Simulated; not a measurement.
# Valence band of 1T-CdBr₂ monolayer compressed by 1 % at several photon energies

1T-CdBr₂ monolayer compressed by 1 %, with a = 3.911 Å in the plane. Computed with PBEsol (a plane-wave cutoff of 420 eV and 12 × 12 × 1 k-points). Each shell's density of states is weighted with its atomic cross section and its angular factor (linearly polarised light, analyser at 10°) and broadened (Gaussian of 0.3 eV, Lorentzian of 0.2 eV growing by 0.08 eV per eV of depth). Atoms further below the surface count less.

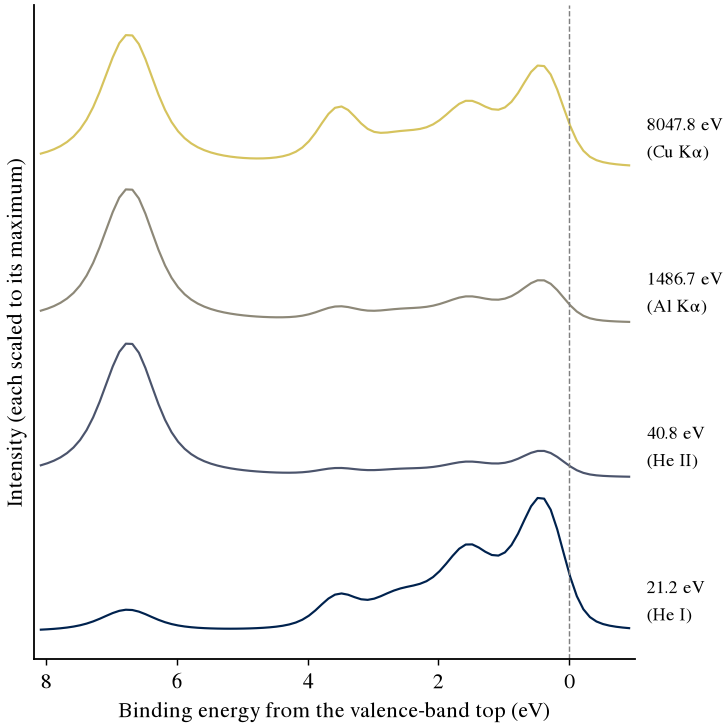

Shares of the plotted intensity:

| photon energy | Br 4p (%) | Cd 4d (%) | Br 4s (%) |
| --- | --- | --- | --- |
| 21.2 eV (He I) | 93 | 7 | 0 |
| 40.8 eV (He II) | 22 | 78 | 0 |
| 1486.7 eV (Al Kα) | 32 | 66 | 1 |
| 8047.8 eV (Cu Kα) | 50 | 38 | 6 |

The strongest peak in the plot lies at 0.5 eV for 21.2 eV photons and at 6.8 eV for 40.8 eV photons. Cd 4d gives 7 % of the plotted intensity at 21.2 eV and 38 % at 8047.8 eV. Another strong line lies outside the plot: Br 4s at 13.4 eV (with 8047.8 eV photons).

Kohn–Sham levels stand in for ionisation energies here, which is an approximation. With PBEsol, a closed shell like Cd 4d comes out too close to the valence-band top.

Measured cost: 4.6 s on 4 threads of Arm Neoverse V1, shared host (SCF, states at listed k-points and DOS, PBEsol, CdBr2, 3 atoms, k-mesh 12×12×1, cutoff 420 eV).
